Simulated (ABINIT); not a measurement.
**A GW run on PbSe (Clausthalite) in ABINIT, with inputs changed**

Aim: change inputs of a GW run on PbSe (Clausthalite) and see what moves.

Calculated with ABINIT 10.8.3; PBE and many-body steps on it, plane waves.

## 1. The starting structure

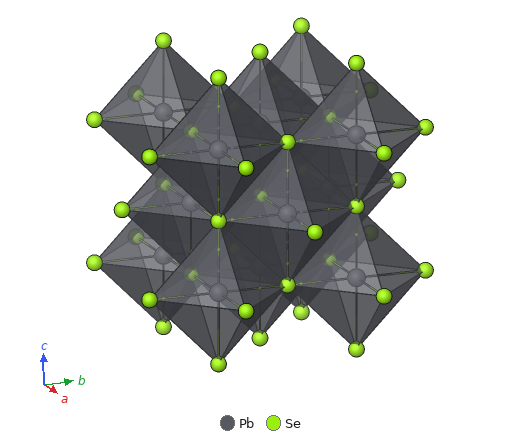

The cell as given, slightly off an axis (lead dark grey, selenium green). This picture shows the conventional cell, with its axes. Some periodic images of atoms are drawn too.

The cell and positions come from the Crystallography Open Database and are kept as given unless a step says otherwise. Spin-orbit coupling is left out unless a step names it.

## 2. Screening, 4×4×4 mesh, 129 bands, screening to 163.3 eV

This step: ABINIT 10.8.3; RPA screening on PBE, plane waves, norm-conserving pseudopotentials.

The RPA dielectric matrix is built and inverted for each q.

Contents of run.abi:

```
acell 3*1.0 Angstrom
rprim 
  -0.000000000000 3.060650000000 3.060650000000
  3.060650000000 0.000000000000 3.060650000000
  3.060650000000 3.060650000000 -0.000000000000
ntypat 2
znucl 82 34
natom 2
typat 1 2
xred 
  0.000000000000 0.000000000000 0.000000000000
  0.500000000000 0.500000000000 0.500000000000
pp_dirpath "pseudos"
pseudos "Pb.upf, Se.upf"
ecut 48
ngkpt 4 4 4
nshiftk 1
shiftk 0 0 0
kptopt 1
chksymbreak 0
istwfk *1
occopt 1
irdwfk 1
optdriver 3
nband 129
ecuteps 6
inclvkb 2
awtr 1
symchi 1
indata_prefix "in"
outdata_prefix "out"
tmpdata_prefix "tmp"
```

The run is started by

```
$ OMP_NUM_THREADS=1 mpirun -n 8 abinit run.abi > log
```

Output:

```text
.Version 10.8.3 of ABINIT. v10.8.2 released Aug 2026.

 Symmetries : space group Fm -3 m (#225); Bravais cF (face-center cubic)
[... echo of the input left out ...]
== DATASET  1 ==================================================================
-   mpi_nproc: 8, omp_nthreads: 1 (-1 if OMP is not activated)

--- !DatasetInfo
iteration_state: {dtset: 1, }
dimensions: {natom: 2, nkpt: 8, mband: 129, nsppol: 1, nspinor: 1, nspden: 1, mpw: 6183, }
cutoff_energies: {ecut:  48.0, pawecutdg:  -1.0, }
electrons: {nelect:   4.60000000E+01, charge:   0.00000000E+00, occopt:   1.00000000E+00, tsmear:   1.00000000E-02, }

 SCREENING: Calculation of the susceptibility and dielectric matrices

 Based on a program developped by R.W. Godby, V. Olevano, G. Onida, and L. Reining.
 Incorporated in ABINIT by V. Olevano, G.-M. Rignanese, and M. Torrent.
.Using double precision arithmetic ; gwpc =  8

[... cell and pseudopotentials left out ...]
--------------------------------------------------------------------------------

 ==== K-mesh for the wavefunctions ====
 Number of points in the irreducible wedge :     8
[... list of points left out ...]
 Together with 48 symmetry operations and time-reversal symmetry
 yields    64 points in the full Brillouin Zone.

 ==== Q-mesh for the screening function ====
 Number of points in the irreducible wedge :     8
[... list of points left out ...]
 Together with 48 symmetry operations and time-reversal symmetry
 yields    64 points in the full Brillouin Zone.

 setmesh: FFT mesh size selected  =    36x   36x   36
          total number of points  =        46656

 vcoul_init : cutoff-mode = AUXILIARY_FUNCTION
 q-points for optical limit:   1
     1)      0.000010    0.000020    0.000030

- screening: taking advantage of time-reversal symmetry
- Maximum band index for partially occupied states nbvw = 23
- Remaining bands to be divided among processors   nbcw = 106
- Number of bands treated by each node ~13

 Number of electrons calculated from density =   46.0000; Expected =   46.0000
 average of density, n =  0.118875
 r_s =    1.2617
 omega_plasma =   33.2584 [eV]

 calculating chi0 at frequencies [eV] :
  1    0.000000E+00    0.000000E+00
  2    0.000000E+00    3.325835E+01

--------------------------------------------------------------------------------
  q-point number  1        q = ( 0.000000, 0.000000, 0.000000) [r.l.u.]
--------------------------------------------------------------------------------
[... chi0 elements left out ...]
 For q-point:  0.000010 0.000020 0.000030
  dielectric constant = 107.0713
  dielectric constant without local fields = 117.0335

  Average fulfillment of the sum rule on Im[epsilon] for q-point    1 :     52.52  [%]
[... wings left out ...]
  q-point number  2        q = ( 0.250000, 0.000000, 0.000000) [r.l.u.]
--------------------------------------------------------------------------------
[... chi0 elements left out ...]
  Average fulfillment of the sum rule on Im[epsilon] for q-point    2 :     61.81  [%]

 [... 6 further q-points ...]
```

Wall time 25 s (8 MPI ranks of AMD EPYC 9R45, shared host); peak memory 3 GiB; 3.3 min of CPU time.

This step gave:

* ε∞ with local fields, on this mesh, along the program's q direction: 107.1
* the same without local fields: 117.0
* plasma frequency: 33.26 eV
* plane waves in the screening matrix: 283

Local fields lower ε∞ by 9 %. The value itself is an artefact of the mesh, where one narrow direct gap carries too much weight.

## 3. Base

The self-energy is evaluated for the states that the input lists, and the levels follow from it, in one-shot runs by the linearised quasiparticle equation.

This step: G0W0 on PBE, plane waves, norm-conserving pseudopotentials.

run.abi: that of step 2 with these lines changed.

```diff
@@ -23,8 +23,17 @@
 irdwfk 1
-optdriver 3
+optdriver 4
 nband 129
+gwcalctyp 0
+ecutsigx 48
+symsigma 1
+nkptgw 2
+kptgw 
+  0.5000000000 0.0000000000 0.0000000000
+  0.0000000000 0.0000000000 0.0000000000
+bdgw 
+  21 26
+  21 26
 ecuteps 6
-inclvkb 2
-awtr 1
-symchi 1
+irdscr 1
+ppmodel 1
 indata_prefix "in"
```

Output:

```text
.Version 10.8.3 of ABINIT. v10.8.2 released Aug 2026.

 Symmetries : space group Fm -3 m (#225); Bravais cF (face-center cubic)
[... echo of the input left out ...]
== DATASET  1 ==================================================================
-   mpi_nproc: 8, omp_nthreads: 1 (-1 if OMP is not activated)

--- !DatasetInfo
iteration_state: {dtset: 1, }
dimensions: {natom: 2, nkpt: 8, mband: 129, nsppol: 1, nspinor: 1, nspden: 1, mpw: 6183, }
cutoff_energies: {ecut:  48.0, pawecutdg:  -1.0, }
electrons: {nelect:   4.60000000E+01, charge:   0.00000000E+00, occopt:   1.00000000E+00, tsmear:   1.00000000E-02, }

 SIGMA: Calculation of the GW corrections

 Based on a program developped by R.W. Godby, V. Olevano, G. Onida, and L. Reining.
 Incorporated in ABINIT by V. Olevano, G.-M. Rignanese, and M. Torrent.
.Using double precision arithmetic ; gwpc =  8

[... cell and pseudopotentials left out ...]
--------------------------------------------------------------------------------

 ==== K-mesh for the wavefunctions ====
 Number of points in the irreducible wedge :     8
[... list of points left out ...]
 Together with 48 symmetry operations and time-reversal symmetry
 yields    64 points in the full Brillouin Zone.

 ==== Q-mesh for screening function ====
 Number of points in the irreducible wedge :     8
[... list of points left out ...]
 Together with 48 symmetry operations and time-reversal symmetry
 yields    64 points in the full Brillouin Zone.

 vcoul_init : cutoff-mode = AUXILIARY_FUNCTION
 q-points for optical limit:   1
     1)      0.000010    0.000020    0.000030
 setmesh: FFT mesh size selected  =    54x   54x   54
          total number of points  =       157464

 Number of electrons calculated from density =   46.0000; Expected =   46.0000
 average of density, n =  0.118875
 r_s =    1.2617
 omega_plasma =   33.2584 [eV]

 === KS Band Gaps ===
  >>>> For spin  1
   Minimum direct gap =   0.2959 [eV], located at k-point      :   0.5000  0.0000  0.0000
   Fundamental gap    =   0.2959 [eV], Top of valence bands at :   0.5000  0.0000  0.0000
                                       Bottom of conduction at :   0.5000  0.0000  0.0000
 SIGMA fundamental parameters:
 PLASMON POLE MODEL  1
 number of plane-waves for SigmaX                 6183
 number of plane-waves for SigmaC and W            283
 number of plane-waves for wavefunctions          6183
 number of bands                                   129
 number of independent spin polarizations            1
 number of spinorial components                      1
 number of k-points in IBZ                           8
 number of q-points in IBZ                           8
 number of symmetry operations                      48
 number of k-points in BZ                           64
 number of q-points in BZ                           64
 number of frequencies for dSigma/dE                 9
 frequency step for dSigma/dE [eV]                0.25
 number of omega for Sigma on real axis              0
 max omega for Sigma on real axis  [eV]           0.00
 zcut for avoiding poles [eV]                     0.10

 EPSILON^-1 parameters (SCR file):
 dimension of the eps^-1 matrix on file            283
 dimension of the eps^-1 matrix used               283
 number of plane-waves for wavefunctions          6183
 number of bands                                   129
 number of q-points in IBZ                           8
 number of frequencies                               2
 number of real frequencies                          1
 number of imag frequencies                          1

 matrix elements of self-energy operator (all in [eV])

 Perturbative Calculation

--- !SelfEnergy_ee
iteration_state: {dtset: 1, }
kpoint     : [   0.500,    0.000,    0.000, ]
spin       : 1
KS_gap     :    0.296
QP_gap     :    0.326
Delta_QP_KS:    0.030
data: !SigmaeeData |
     Band     E0 <VxcDFT>   SigX SigC(E0)      Z dSigC/dE  Sig(E)    E-E0       E
       21   5.727 -13.877 -16.260   1.881   0.786  -0.272 -14.272  -0.395   5.332
       22   5.727 -13.877 -16.260   1.881   0.786  -0.272 -14.272  -0.395   5.332
       23   7.196 -14.437 -15.504   0.840   0.798  -0.253 -14.618  -0.181   7.015
       24   7.492 -10.428  -7.248  -3.366   0.813  -0.230 -10.579  -0.151   7.341
       25   8.899 -10.877  -7.330  -3.569   0.811  -0.233 -10.895  -0.018   8.881
       26   8.899 -10.877  -7.330  -3.569   0.811  -0.233 -10.895  -0.018   8.881

--- !SelfEnergy_ee
iteration_state: {dtset: 1, }
kpoint     : [   0.000,    0.000,    0.000, ]
spin       : 1
KS_gap     :    6.592
QP_gap     :    7.186
Delta_QP_KS:    0.594
data: !SigmaeeData |
     Band     E0 <VxcDFT>   SigX SigC(E0)      Z dSigC/dE  Sig(E)    E-E0       E
[...]
24  11.911 -12.072  -7.231  -4.613   0.794  -0.260 -11.891   0.181  12.092
       25  11.911 -12.072  -7.231  -4.613   0.794  -0.260 -11.891   0.181  12.092
       26  11.911 -12.072  -7.231  -4.613   0.794  -0.260 -11.891   0.181  12.092

== END DATASET(S) ==============================================================
================================================================================

 -outvars: echo values of variables after computation  --------
           etotal      0.0000000000E+00
            nband         129
             nkpt           8
          spgroup         225
 [... the other variables as echoed above ...]

 Calculation completed.
```

Run time: 8.9 s. Hardware: 8 MPI ranks; peak memory 2.5 GiB.

This step gave:

| Item | Value |
| --- | --- |
| G0W0 gap on the points computed | 0.3260 eV |
| starting gap on the mesh | 0.2961 eV |
| k of the valence top | 0.5, 0, 0 |
| k of the conduction bottom | 0.5, 0, 0 |
| Z at the valence top | 0.798 |
| Z at the conduction bottom | 0.813 |
| least direct G0W0 gap on the computed points | 0.3260 eV |

The gap on the mesh goes from 0.30 eV to 0.33 eV, a correction of +0.03 eV.

## 4. Smaller part of the screening matrix

run.abi: that of step 3 with these lines changed.

```diff
@@ -35,3 +35,3 @@
   21 26
-ecuteps 6
+ecuteps 1.5
 irdscr 1
```

Output:

```text
.Version 10.8.3 of ABINIT. v10.8.2 released Aug 2026.

 Symmetries : space group Fm -3 m (#225); Bravais cF (face-center cubic)
[... echo of the input left out ...]
== DATASET  1 ==================================================================
-   mpi_nproc: 8, omp_nthreads: 1 (-1 if OMP is not activated)

--- !DatasetInfo
iteration_state: {dtset: 1, }
dimensions: {natom: 2, nkpt: 8, mband: 129, nsppol: 1, nspinor: 1, nspden: 1, mpw: 6183, }
cutoff_energies: {ecut:  48.0, pawecutdg:  -1.0, }
electrons: {nelect:   4.60000000E+01, charge:   0.00000000E+00, occopt:   1.00000000E+00, tsmear:   1.00000000E-02, }

 SIGMA: Calculation of the GW corrections

 Based on a program developped by R.W. Godby, V. Olevano, G. Onida, and L. Reining.
 Incorporated in ABINIT by V. Olevano, G.-M. Rignanese, and M. Torrent.
.Using double precision arithmetic ; gwpc =  8

[... cell and pseudopotentials left out ...]
--------------------------------------------------------------------------------

 ==== K-mesh for the wavefunctions ====
 Number of points in the irreducible wedge :     8
[... list of points left out ...]
 Together with 48 symmetry operations and time-reversal symmetry
 yields    64 points in the full Brillouin Zone.

 ==== Q-mesh for screening function ====
 Number of points in the irreducible wedge :     8
[... list of points left out ...]
 Together with 48 symmetry operations and time-reversal symmetry
 yields    64 points in the full Brillouin Zone.

 vcoul_init : cutoff-mode = AUXILIARY_FUNCTION
 q-points for optical limit:   1
     1)      0.000010    0.000020    0.000030
 setmesh: FFT mesh size selected  =    54x   54x   54
          total number of points  =       157464

 Number of electrons calculated from density =   46.0000; Expected =   46.0000
[...]
number of omega for Sigma on real axis              0
 max omega for Sigma on real axis  [eV]           0.00
 zcut for avoiding poles [eV]                     0.10

 EPSILON^-1 parameters (SCR file):
 dimension of the eps^-1 matrix on file            283
 dimension of the eps^-1 matrix used                27
 number of plane-waves for wavefunctions          6183
 number of bands                                   129
 number of q-points in IBZ                           8
 number of frequencies                               2
 number of real frequencies                          1
 number of imag frequencies                          1

 matrix elements of self-energy operator (all in [eV])

 Perturbative Calculation

--- !SelfEnergy_ee
iteration_state: {dtset: 1, }
kpoint     : [   0.500,    0.000,    0.000, ]
spin       : 1
KS_gap     :    0.296
QP_gap     :    0.019
Delta_QP_KS:   -0.277
data: !SigmaeeData |
     Band     E0 <VxcDFT>   SigX SigC(E0)      Z dSigC/dE  Sig(E)    E-E0       E
       21   5.727 -13.877 -16.260   2.321   0.798  -0.253 -13.926  -0.049   5.678
       22   5.727 -13.877 -16.260   2.321   0.798  -0.253 -13.926  -0.049   5.678
       23   7.196 -14.437 -15.504   1.342   0.810  -0.235 -14.214   0.223   7.419
[...]
--- !SelfEnergy_ee
iteration_state: {dtset: 1, }
kpoint     : [   0.000,    0.000,    0.000, ]
spin       : 1
KS_gap     :    6.592
QP_gap     :    7.061
Delta_QP_KS:    0.469
data: !SigmaeeData |
     Band     E0 <VxcDFT>   SigX SigC(E0)      Z dSigC/dE  Sig(E)    E-E0       E
[...]
25  11.911 -12.072  -7.231  -4.315   0.801  -0.249 -11.651   0.421  12.332
       26  11.911 -12.072  -7.231  -4.315   0.801  -0.249 -11.651   0.421  12.332

== END DATASET(S) ==============================================================
================================================================================

 -outvars: echo values of variables after computation  --------
           etotal      0.0000000000E+00
            nband         129
             nkpt           8
          spgroup         225
 [... the other variables as echoed above ...]

 Calculation completed.
```

The job ended after 4 s (8 MPI ranks; peak memory 2.2 GiB; 29 s of CPU time).

Numbers from this step:

```yaml
g0w0_gap_on_the_points_computed: 0.01900 eV
starting_gap_on_the_mesh: 0.2961 eV
k_of_the_valence_top: 0.5, 0, 0
k_of_the_conduction_bottom: 0.5, 0, 0
z_at_the_valence_top: 0.81
z_at_the_conduction_bottom: 0.818
least_direct_g0w0_gap_on_the_computed_points: 0.01900 eV
```

## 5. Fewer bands in the self-energy

run.abi: that of step 4 with these lines changed.

```diff
@@ -24,3 +24,3 @@
 optdriver 4
-nband 129
+nband 29
 gwcalctyp 0
@@ -35,3 +35,3 @@
   21 26
-ecuteps 1.5
+ecuteps 6
 irdscr 1
```

Output:

```text
.Version 10.8.3 of ABINIT. v10.8.2 released Aug 2026.

 Symmetries : space group Fm -3 m (#225); Bravais cF (face-center cubic)
[... echo of the input left out ...]
== DATASET  1 ==================================================================
-   mpi_nproc: 8, omp_nthreads: 1 (-1 if OMP is not activated)

--- !DatasetInfo
iteration_state: {dtset: 1, }
dimensions: {natom: 2, nkpt: 8, mband: 29, nsppol: 1, nspinor: 1, nspden: 1, mpw: 6183, }
cutoff_energies: {ecut:  48.0, pawecutdg:  -1.0, }
electrons: {nelect:   4.60000000E+01, charge:   0.00000000E+00, occopt:   1.00000000E+00, tsmear:   1.00000000E-02, }

 SIGMA: Calculation of the GW corrections

 Based on a program developped by R.W. Godby, V. Olevano, G. Onida, and L. Reining.
 Incorporated in ABINIT by V. Olevano, G.-M. Rignanese, and M. Torrent.
.Using double precision arithmetic ; gwpc =  8

[... cell and pseudopotentials left out ...]
--------------------------------------------------------------------------------

 ==== K-mesh for the wavefunctions ====
 Number of points in the irreducible wedge :     8
[... list of points left out ...]
 Together with 48 symmetry operations and time-reversal symmetry
 yields    64 points in the full Brillouin Zone.

 ==== Q-mesh for screening function ====
 Number of points in the irreducible wedge :     8
[... list of points left out ...]
 Together with 48 symmetry operations and time-reversal symmetry
 yields    64 points in the full Brillouin Zone.

 vcoul_init : cutoff-mode = AUXILIARY_FUNCTION
 q-points for optical limit:   1
     1)      0.000010    0.000020    0.000030
 setmesh: FFT mesh size selected  =    54x   54x   54
          total number of points  =       157464

 Number of electrons calculated from density =   46.0000; Expected =   46.0000
[...]
number of omega for Sigma on real axis              0
 max omega for Sigma on real axis  [eV]           0.00
 zcut for avoiding poles [eV]                     0.10

 EPSILON^-1 parameters (SCR file):
 dimension of the eps^-1 matrix on file            283
 dimension of the eps^-1 matrix used               283
 number of plane-waves for wavefunctions          6183
 number of bands                                   129
 number of q-points in IBZ                           8
 number of frequencies                               2
 number of real frequencies                          1
 number of imag frequencies                          1

 matrix elements of self-energy operator (all in [eV])

 Perturbative Calculation

--- !SelfEnergy_ee
iteration_state: {dtset: 1, }
kpoint     : [   0.500,    0.000,    0.000, ]
spin       : 1
KS_gap     :    0.296
QP_gap     :   -0.032
Delta_QP_KS:   -0.328
data: !SigmaeeData |
     Band     E0 <VxcDFT>   SigX SigC(E0)      Z dSigC/dE  Sig(E)    E-E0       E
       21   5.727 -13.877 -16.260   3.638   0.806  -0.240 -12.865   1.012   6.738
       22   5.727 -13.877 -16.260   3.638   0.806  -0.240 -12.865   1.012   6.738
       23   7.196 -14.437 -15.504   2.688   0.820  -0.219 -13.108   1.329   8.525
[...]
--- !SelfEnergy_ee
iteration_state: {dtset: 1, }
kpoint     : [   0.000,    0.000,    0.000, ]
spin       : 1
KS_gap     :    6.592
QP_gap     :    7.520
Delta_QP_KS:    0.928
data: !SigmaeeData |
     Band     E0 <VxcDFT>   SigX SigC(E0)      Z dSigC/dE  Sig(E)    E-E0       E
[...]
25  11.911 -12.072  -7.231  -2.535   0.824  -0.213 -10.171   1.901  13.812
       26  11.911 -12.072  -7.231  -2.535   0.824  -0.213 -10.171   1.901  13.812

== END DATASET(S) ==============================================================
================================================================================

 -outvars: echo values of variables after computation  --------
           etotal      0.0000000000E+00
            nband          29
             nkpt           8
          spgroup         225
 [... the other variables as echoed above ...]

 Calculation completed.
```

Run time: 4.8 s. Hardware: 8 MPI ranks; peak memory 2.2 GiB.

This step gave:

```yaml
g0w0_gap_on_the_points_computed: -0.03200 eV
starting_gap_on_the_mesh: 0.2961 eV
k_of_the_valence_top: 0.5, 0, 0
k_of_the_conduction_bottom: 0.5, 0, 0
z_at_the_valence_top: 0.82
z_at_the_conduction_bottom: 0.832
least_direct_g0w0_gap_on_the_computed_points: -0.03200 eV
```

(Part 1 of 2 ends here.)

[Paths, hosts, dates, memory and timing lines, banners, echoed tables and standing remarks are left out of the program output.]

[Logs are printed without paths, hosts, clocks, repeated set-up lines and the standing remarks that a program may print on its own settings, such as how far it seeks lower states.]

[Runs of the session that timed out or met a known fault of the program may be left out.]

[Hosts, paths, dates, database ids (printed as entryN), source tags and the programs' standing remarks are cut or masked in the printed files.]

[G0W0 gaps are taken among the corrected bands and points alone; a level outside them can change the order at an edge.]

[Where the unnamed code stands beside ABINIT at settings called matched, ABINIT's density can come from a denser mesh and the files from another edition; pairs whose starting gaps differed by over 0.03 eV were left out, so agreement reads better than it is.]
